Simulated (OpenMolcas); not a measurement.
**Run report: Cu²⁺, multiconfigurational calculation**

- system: Cu²⁺, among 5 point charges of −0.65 e at 1.72 Å, square pyramid (C4v), axial distortion 1.04, whose field is part of the energies.
- method: state-averaged SS-CASPT2, IPEA shift 0.25, imaginary shift 0.1 hartree, closed shells 3s 3p correlated, active space 9 electrons in the shell 3d, basis ANO-RCC-VTZP, DKH2 scalar Hamiltonian, spin-orbit coupling by RASSI with atomic mean-field integrals (OpenMolcas)

**Input file**
```
&GATEWAY
Coord
1

Cu 0.0 0.0 0.0
Basis=ANO-RCC-VTZP
Group=NoSym
NoMove
AngMom=0.0 0.0 0.0
AMFI
XField
5 Angstrom 0
1.720000 0.000000 0.000000 -0.650000
0.000000 1.720000 0.000000 -0.650000
-1.720000 0.000000 0.000000 -0.650000
0.000000 -1.720000 0.000000 -0.650000
0.000000 0.000000 1.788800 -0.650000
&SEWARD
&RASSCF
FileOrb=start.orb
Symmetry=1
Spin=2
nActEl=9 0 0
Inactive=9
Ras2=5
CIRoot=5 5 1
SDav=5
CIMx=300
Iter=120 100
PrWF=0.3
OrbListing=Nothing
MaxOrb=0
>>> COPY $Project.JobIph JOB001
&RASSI
NrOfJobIphs=1 5
1 2 3 4 5
IphNames
JOB001
EJob
SpinOrbit
DIPRint=1.0
SOCoupling=1000.0
Subsets=2
Property=9
'ANGMOM' 1 'ANGMOM' 2 'ANGMOM' 3 'MLTPL  1' 1 'MLTPL  1' 2 'MLTPL  1' 3
'AMFI' 1 'AMFI' 2 'AMFI' 3
SOProperty=3
'ANGMOM' 1 'ANGMOM' 2 'ANGMOM' 3
>>> COPY JOB001 $Project.JobIph
&CASPT2
Multistate=5 1 2 3 4 5
NoMult
Frozen=5
IPEA=0.25
Imaginary=0.1
MaxIter=60
WThr=0.0 0.3 0.05
PrWF=0.5
NoMix
```

The file start.orb holds starting orbitals from an earlier step. A driver script formed the levels outside the program, from RASSI's spin-orbit matrix and the CASPT2 energies (for multi-state variants, the effective Hamiltonian), averaged over the components of each term or state. The log and the time are those of the CASPT2 step.

Hardware: 1 thread of Arm Neoverse V2, 24 GiB of memory available, shared host.

Run as:
```bash
OMP_NUM_THREADS=1 MOLCAS_MEM=1689 MOLCAS_PROJECT=a pymolcas a.inp > a.log  # once for each step of the input, in one work folder
```

**Log (extracts)**
```
--- CASPT2 ---
Orbital specifications:
      -----------------------

      Symmetry species                           1
                                                 a
      Frozen orbitals                            5
      Inactive orbitals                          4
      Active orbitals                            5
      Secondary orbitals                        45
      Deleted orbitals                           0
      Number of basis functions                 59
Type of calculation                        SS-CASPT2
      Fock operator                              state-specific
      IPEA shift                                 0.25
      Real shift                                 0.00
      Imaginary shift                            0.10
      The input orbitals will be transformed to quasi-canonical
Reference energy:       -1654.2435889960
      E2 (Non-variational):      -0.7225821371
      Shift correction:          -0.0001160282
      E2 (Variational):          -0.7226981653
      Total energy:           -1654.9662871613
      Residual norm:              0.0000000375
      Reference weight:           0.93111
      Contributions to the CASPT2 correlation energy
      Active & Virtual Only:         -0.3542294425
      One Inactive Excited:          -0.2833774879
      Two Inactive Excited:          -0.0849752067
Reference energy:       -1654.2353074891
      E2 (Non-variational):      -0.7210895223
      Shift correction:          -0.0001155280
      E2 (Variational):          -0.7212050503
      Total energy:           -1654.9565125393
      Residual norm:              0.0000000688
      Reference weight:           0.93143
      Contributions to the CASPT2 correlation energy
      Active & Virtual Only:         -0.3532753274
      One Inactive Excited:          -0.2828881513
      Two Inactive Excited:          -0.0849260435
::    CASPT2 Root  1     Total energy:  -1654.96628716
::    CASPT2 Root  2     Total energy:  -1654.95651254
::    CASPT2 Root  3     Total energy:  -1654.94783978
::    CASPT2 Root  4     Total energy:  -1654.94663021
::    CASPT2 Root  5     Total energy:  -1654.94663021
```

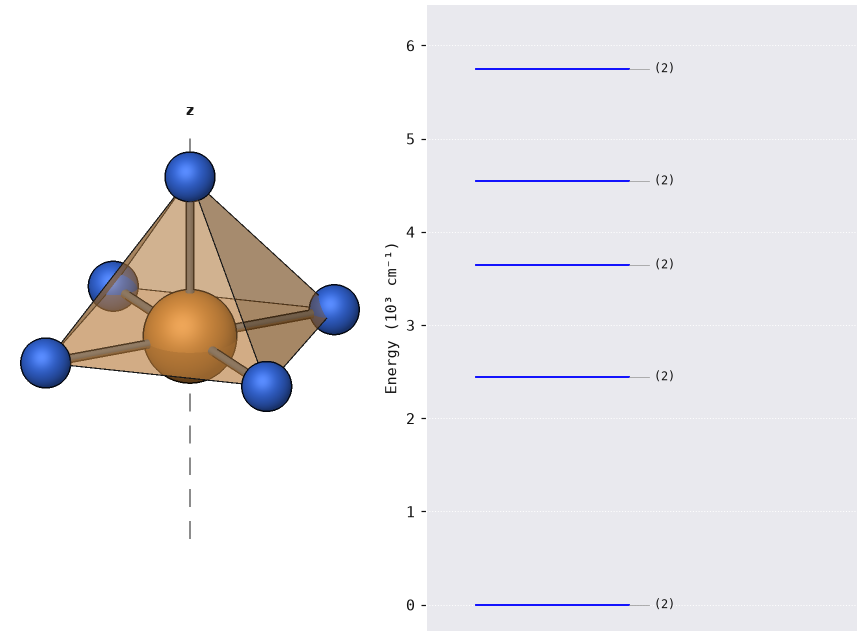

*Cu²⁺ (3d⁹) among 5 point charges of −0.65 e at 1.72 Å, arranged as: square pyramid (C4v), axial distortion 1.04, with its levels. Labels give the representation in O, Td, D4 or D3 as the site allows (double group for half-integer spin) where it could be assigned and, in brackets, the degeneracy; spin-free states, where drawn, share the zero of the spin-orbit levels.*

The ground level is a Kramers doublet, 100 % from states of spin multiplicity 2. Its principal g values are 1.95, 1.95 and 4.22, easy-axis. The next level lies at 2,450 cm⁻¹.

**Key numbers**

- outcome: converged
- energy of the lowest spin-free term: −1654.96629 hartree
- energy of the lowest spin-orbit level: −1654.96771 hartree
- CASPT2 correlation energy: −0.7227 hartree
- largest spread among components of a term: 0.0 cm⁻¹
- lowest reference weight: 0.931
- wall time: 1.3 s

**Remarks**

Caveats: point charges lack covalency, field too small at true ligand charges.
